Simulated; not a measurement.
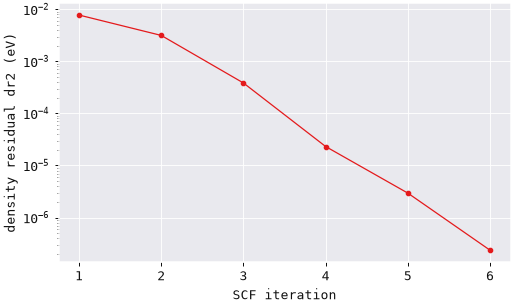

The plot shows the SCF iterations of a calculation: density residual dr2. The starting density is a sum of atomic densities corrected by a trained network.

Tl$_{2}$F (6 atoms in the cell), run with an electronic-structure code.

```
crystal:
  lattice:
    - [5.0734166378, -2.7e-09, 0.0]
    - [-2.5367083166, 4.3937076937, 0.0]
    - [0.0, 0.0, 6.5869646348]
  atoms:
    - { symbol: Tl, position: [0.0, 0.0, 0.5] }
    - { symbol: Tl, position: [0.0, 0.0, 0.0] }
    - { symbol: Tl, position: [0.3333333333, 0.6666666667, 0.75] }
    - { symbol: Tl, position: [0.6666666667, 0.3333333333, 0.25] }
    - { symbol: F, position: [0.6666666667, 0.3333333333, 0.75] }
    - { symbol: F, position: [0.3333333333, 0.6666666667, 0.25] }
  symmetry: { detect: false }
basis:
  ecutwfc: 420
kpoints:
  mp_grid: { grid: [12, 12, 6] }
hamiltonian:
  xc: pbe
scf:
  occupations: { method: gaussian, width: 0.1 }
output:
  forces: true
  eigenvalues: true
  stress: true
```

Launched with:
```bash
dft run input.yaml --threads 1 --pin off --max-ram 2560MiB --backend cpu --events-out ev --progress --plain --runs-dir out
```

**Was self-consistency reached?**

It did not finish: the time limit cut it off after 6 iterations. The residual is still falling at the last step (down to 2.4 × 10⁻⁷).

The run behind this (6 atoms in its input) was stopped at its time limit after 4.5 min of wall time on one thread of Arm Neoverse N1, with a peak memory of 1.6 GiB. The host was shared, and the program was a development build.
